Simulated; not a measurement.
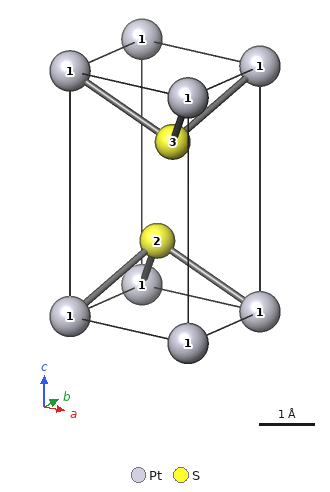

Figure 1. The input geometry (ball-and-stick view of the cell of the calculation, seen slightly off an axis; atoms are numbered from 1 in the order of the input).

**Single-point calculation of PtS2**

PtS2 (3 atoms in the cell), computed with DFT PBE+D3(BJ), scalar-relativistic, plane waves, PAW, PAW set soft_1, no spin polarisation.

The structure derives from an entry of the Crystallography Open Database. Figures and captions count atoms from 1; the log counts them from 0 in places.

### Input file
```yaml
crystal:
  lattice:
    - [3.4936923767, 0.0, 0.0]
    - [-1.7468461884, 3.0256263512, 0.0]
    - [0.0, 0.0, 4.5462614036]
  atoms:
    - { symbol: Pt, position: [0.0, 0.0, 0.0] }
    - { symbol: S, position: [0.3333333333, 0.6666666667, 0.2587415406] }
    - { symbol: S, position: [0.6666666667, 0.3333333333, 0.7412584594] }
basis:
  ecutwfc: 420
kpoints:
  mp_grid: { grid: [12, 12, 8] }
hamiltonian:
  xc: pbe
  pseudopotentials: { kind: paw, paw: { folder: soft_1 } }
  dispersion: d3bj
scf:
  occupations: { method: gaussian, width: 0.03 }
output:
  forces: true
  stress: true
  eigenvalues: true
  write_density: true
  write_potential: true
  elf: true
  volumetric_format: npy
```

Hardware: 1 thread of AMD EPYC (Zen 5), 64 GiB of memory available, shared host.

Launched with:
```bash
dft run input.yaml --threads 1 --pin off --max-ram 2048MiB --backend cpu --events-out ev --progress --plain --runs-dir out
```

### What the program printed
```
Engine: dft, x86_64-unknown-linux-gnu
Pseudopotentials: kind: paw
Pseudopotential: Pt, paw, valence charge 18, recommended cutoff 420 eV (normal), [file]
Pseudopotential: S, paw, valence charge 6, recommended cutoff 420 eV (normal), [file]
Functional definition: PBE
  parameter kappa = 0.804
  parameter beta = 0.06672455060314922
  exchange = pbe_x(kappa = kappa, mu = beta*pi^2/3)
  correlation = pbe_c(beta = beta)
Crystal: 3 atoms, lattice volume = 48.057 Å³
Basis set: ecut = 420 eV, 945 PW (Γ), exchange–correlation on 48×48×64 points (8 copies of the dense FFT grid, shifted against one another)
Bands: 19, of which v1, the nominal top of the filled ones, is band 15 counted from 1 (14 counted from 0)
Symmetry: 12 space group operations
Space group: P-3m1 (ITA 164), of the structure as read, at distance tolerance 3.6e-5 Å
k-points: 131 of 1152
Non-local potential: Pt, projectors of the file, l = 0: 3, l = 1: 2, l = 2: 2, l = 3: 1
Non-local potential: S, projectors of the file, l = 0: 2, l = 1: 2, l = 2: 1
PAW form: soft (Blöchl's): semilocal exchange-correlation on the pseudo side does not see the compensation charge
PAW one-centre angular grid: Pt, 590 points (default); XC on 64 Gauss nodes
PAW one-centre angular grid: S, 110 points (default); XC on 64 Gauss nodes
Initial density: superposition of atomic densities (chi_scale 0.1, normalization cell, long waves kept (reshape's long-wave potential 0.01 eV rms))
Initial wavefunctions: pseudopotential atomic-orbital guess
Functional: x = pbe(κ = 0.804, μ = 0.2195149727645171), c = pbe(β = 0.06672455060314922)
SCF iter   1: F=—  HF=-14331.558305 eV  |F-HF|=—  |Δ(HF+E_count)|=         —  Δρ=8.23e-2  dr2=2.86e0  ethr=3.10e-3  ⟨swp⟩=6.5  Hψ=13927  notcnv=0
preconditioner: auto → Resta (q_TF=auto, 2.522 Å⁻¹)  ε∞=7.1  [insulator: Δε(μ)=0.739 eV  Ē_g=10.148 eV  σ=0.030 eV  W_gap=1.00  n_scr=20 (ndim 8)  ℏωp=25.1 eV  f_vac=0.000  D(μ)=0.00/eV (n_scr^D=0)  ε∞_Penn≈7.1]
SCF iter   2: F=—  HF=-14331.108052 eV  |F-HF|=—  |Δ(HF+E_count)|=   4.50e-1  Δρ=3.91e-2  dr2=5.75e-1  ethr=3.10e-3  ⟨swp⟩=2.9  Hψ=4989  notcnv=0
SCF iter   3: F=—  HF=-14331.009725 eV  |F-HF|=—  |Δ(HF+E_count)|=   9.83e-2  Δρ=5.52e-3  dr2=8.77e-3  ethr=1.92e-3  ⟨swp⟩=2.6  Hψ=3942  notcnv=0
SCF iter   4: F=—  HF=-14331.010908 eV  |F-HF|=—  |Δ(HF+E_count)|=   1.18e-3  Δρ=7.77e-4  dr2=2.89e-4  ethr=2.92e-5  ⟨swp⟩=2.2  Hψ=5225  notcnv=0
SCF iter   5: F=—  HF=-14331.011182 eV  |F-HF|=—  |Δ(HF+E_count)|=   2.74e-4  Δρ=2.06e-4  dr2=1.33e-5  ethr=9.65e-7  ⟨swp⟩=2.0  Hψ=4251  notcnv=0
SCF iter   6: F=—  HF=-14331.011174 eV  |F-HF|=—  |Δ(HF+E_count)|=   7.58e-6  Δρ=4.32e-5  dr2=9.70e-7  ethr=4.43e-8  ⟨swp⟩=2.1  Hψ=3937  notcnv=0
SCF iter   7: F=-14331.011175 eV  HF=-14331.011175 eV  |F-HF|=3.14e-8  |Δ(HF+E_count)|=   9.05e-7  Δρ=8.56e-6  dr2=2.40e-8  ethr=3.33e-10  ⟨swp⟩=13.1  Hψ=21561  notcnv=0
SCF 1 converged in 7 iterations: F = -14331.011175 eV  dr2 = 2.40e-8
  greatest PAW one-centre occupation: 1.000 electrons in one spin orbital (limit 2), on the Pt atom at site 0 (counted from 0), in its partial waves of l = 0
```

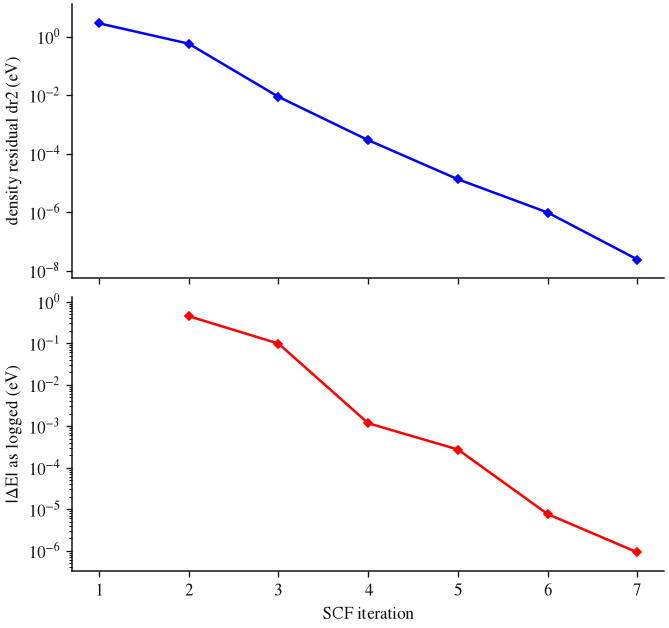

Figure 2. Convergence of the self-consistent field: density residual dr2 and size of the energy change against the SCF iteration. The residual falls at every step.

```
SCF converged after 7 iterations
Free energy (F): -14331.011175 eV
Harris-Foulkes:  -14331.011175 eV  (|F-HF|=3.14e-8)
Internal energy: -14331.011172 eV  (E = F + TS)
E sigma→0 (E₀):  -14331.011174 eV
Entropy (-TS):   -0.000003 eV (-0.001 meV/atom)
Fermi energy:    14.104612 eV
--- Per-component energies (eV) ---
  E_band       = -253.444584
  E_kinetic    = 813.220999
  E_local      = -2660.515471  (includes V_loc(G=0)·N_el)
  E_nonlocal   = 272.624445
  E_hartree    = 1049.395212
  E_xc         = -412.587584
  E_vxc        = -440.243569  (∫ρ·V_xc dr)
  E_paw        = -10701.037990  (= ΣΔE_a)
  E_vpaw       = -337.322088  (= ΣTr[D̂ρ^β])
  E_aug_tail   = 0.001114  (compensation charges beyond the density's cutoff)
  E_ewald      = -2690.647955
  E_disp       = -1.463944  (pairwise vdW)
  E_smearing   = -0.000003  (= −TS)
  E_closure    = -0.000000  (closes the sum)
  Σ components = -14331.011175   (vs F -14331.011175, Δ=0.00e0)
--- Forces (eV/Å), atoms counted from 1 ---
  atom   1  Pt     0.00000000     0.00000000     0.00000000
  atom   2  S      0.00000000    -0.00000000     1.00432445
  atom   3  S     -0.00000000     0.00000000    -1.00432445
  max |Σ_I F_I| component: 4.63e-18 eV/Å
--- Stress (GPa, compression-positive) ---
       15.391698       0.000000       0.000000
        0.000000      15.391698      -0.000000
        0.000000      -0.000000       9.760077
  P = ⅓ Tr σ = 13.5145 GPa (135.145 kbar)
--- Band table (eV; the first three rows and the last of 131) ---
  k-point 0: bands = ["-86.2953", "-40.4819", "-40.4819", "-40.3668", "-2.7467", "1.2240", "5.6283", "6.2037", "6.2037", "9.2756", "9.2756", "11.3080", "12.2690", "12.2690", "14.0574", "15.2413", "15.2413", "17.3191", "19.6369"]
  k-point 1: bands = ["-86.2953", "-40.4819", "-40.4819", "-40.3668", "-2.6664", "0.9622", "5.9459", "6.2140", "6.2140", "9.2633", "9.2633", "11.2582", "12.1703", "12.1703", "13.7809", "15.4188", "15.4188", "17.4973", "19.9457"]
  k-point 2: bands = ["-86.2953", "-40.4819", "-40.4819", "-40.3669", "-2.4372", "0.3695", "6.2391", "6.2391", "6.6951", "9.2357", "9.2357", "11.0686", "11.9545", "11.9545", "13.1923", "15.8526", "15.8526", "18.0245", "20.6064"]
  k-point 130: bands = ["-86.2947", "-40.5019", "-40.5019", "-40.3629", "-0.1236", "-0.1236", "6.3049", "6.3049", "6.9703", "8.8765", "8.9201", "8.9201", "9.7734", "11.1998", "11.1998", "16.2112", "16.2112", "21.1340", "21.3811"]
```

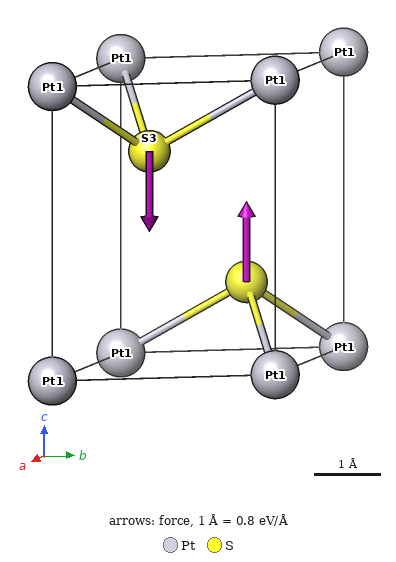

Figure 3. Forces on the atoms as pink arrows (ball-and-stick view of the cell of the calculation, seen slightly off an axis; atoms are numbered from 1 in the order of the input). The largest act on S2, S3 (1.00 eV/Å). The geometry is not a stationary point of this energy.

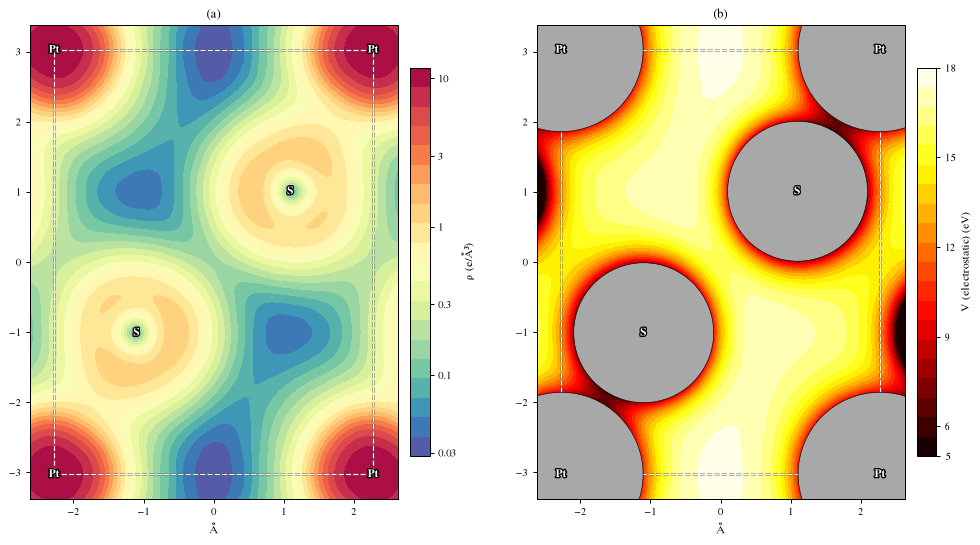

Figure 4. (a) valence electron density; (b) electrostatic potential (local pseudopotential plus Hartree) felt by an electron on the (110) plane of the conventional cell. Grey discs, where drawn, cover atomic cores. The section cuts through Pt and S sites. Pt–S (2.34 Å): ρ at the midpoint is about 0.74 e/Å³. Away from the nuclei the density in this plane falls to 0.03 e/Å³ at its lowest. Outside the cores the potential energy rises away from the atoms and is highest about 2.3 Å from the nearest atoms; outside the discs it spans about 12 eV, and its zero is arbitrary. The fields are those of the smooth PAW valence density.

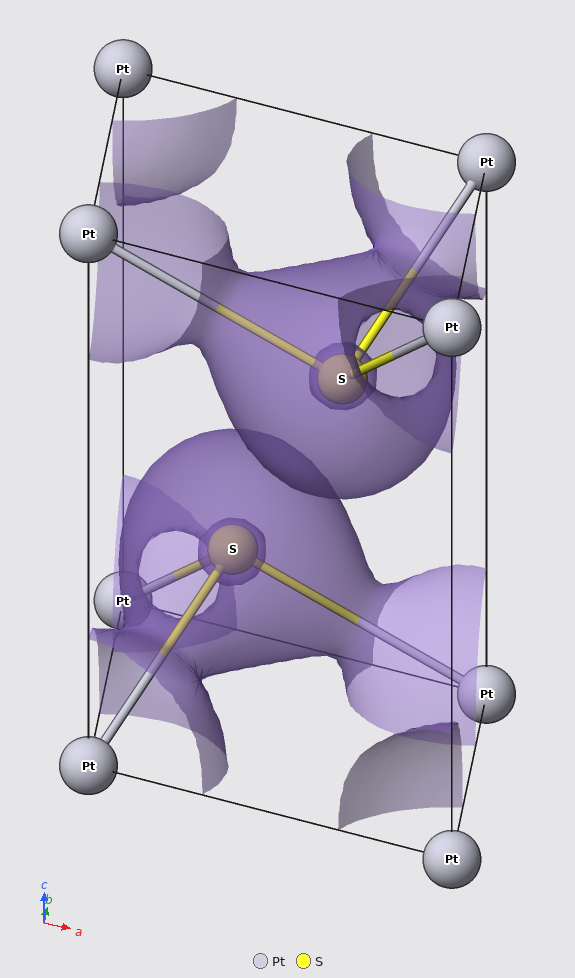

Figure 5. Isosurface of the valence charge density (pseudo) at 0.6 e/Å³ (purple), seen at an oblique angle. Sticks mark near contacts. The outline is the cell set on symmetry axes. At this value the density is joined into sheets; it holds about 75 % of the electrons treated as valence (semicore included). On the grid the lowest density along these lines, outside the cores, is 0.74 e/Å³ (Pt–S, 2.34 Å).

### Summary

```tsv
quantity	value
outcome	converged
space group (tolerance 0.01 Å)	P-3m1 (164)
electrons treated	30
free energy	−14331.0112 eV
Fermi energy	14.105 eV
gap on the k-point mesh	0.11 eV
pressure	13.51 GPa
largest force (length of the vector)	1.004 eV/Å
wall time	2.9 s
peak memory	0.44 GiB
```

Spin–orbit coupling is left out, which matters for Pt. The cell is under a pressure of 13.5 GPa at this level, so it is not at its equilibrium volume.
